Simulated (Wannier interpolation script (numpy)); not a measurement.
# Anomalous Hall conductivity of FePt as the cell is strained

Tetraferroplatinum (FePt) (space group P4/mmm, No. 123); a = 2.724 Å and c = 3.720 Å. Bands with spin–orbit coupling from PBE in Quantum ESPRESSO were turned into Wannier functions on 5 × 5 × 4 k-points and interpolated to 110 × 110 × 88 for the sum, with Fermi occupations at 300 K. Counted along the magnetisation. The other runs stretch or squeeze this cell along z and keep its volume.

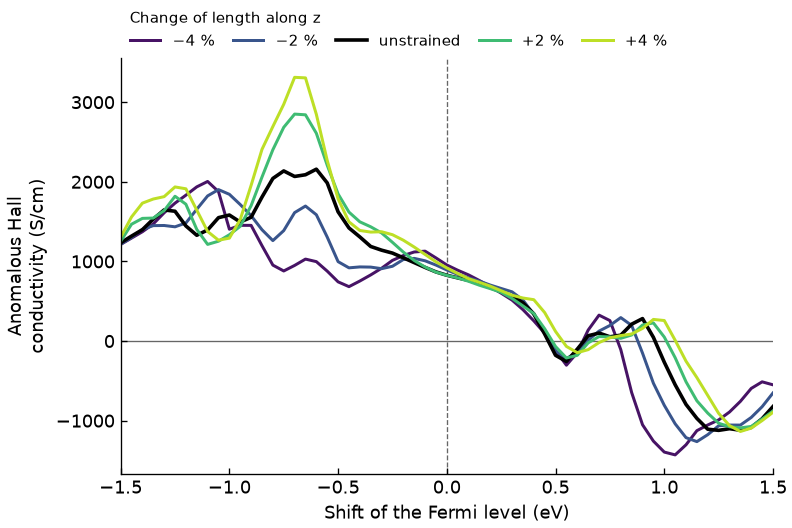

| change of length along z | spin moment (μB a cell) | anomalous Hall conductivity at the Fermi level (S/cm) |
| --- | --- | --- |
| −4 % | 3.42 | 954 |
| −2 % | 3.38 | 891 |
| unstrained | 3.33 | 825 |
| +2 % | 3.29 | 824 |
| +4 % | 3.25 | 917 |

At the Fermi level the anomalous Hall conductivity doesn't change in one direction: it is highest, 954 S/cm, at −4 % and lowest, 824 S/cm, at +2 %. Each curve has its own Fermi level as zero. What impurities add to the effect isn't part of this sum.

Unless a measurement is named, the values are calculated.

Wall times in the study that this comes from, which may hold more runs than are used here (PBE, spin-orbit, FePt, 2 atoms, cutoff 1047.6 eV), on shared hosts:

| program | run | k-mesh | hardware | runs | wall time |
| --- | --- | --- | --- | --- | --- |
| Quantum ESPRESSO's pw.x | SCF | 8×8×6 | 8 MPI ranks of Arm Neoverse N1 | 5 | 65 to 76 s each |
| Quantum ESPRESSO's pw.x | states at fixed density | 5×5×4 | 8 MPI ranks of Arm Neoverse N1 | 5 | 2.2 to 2.5 min each |
| Wannier interpolation script | sums over meshes up to 110×110×88 | 5×5×4 | 8 threads of Arm Neoverse N1 | 5 | 2.3 to 2.8 min each |

Each time is that of one step. Some steps read the files of earlier runs, which need not all be listed here.
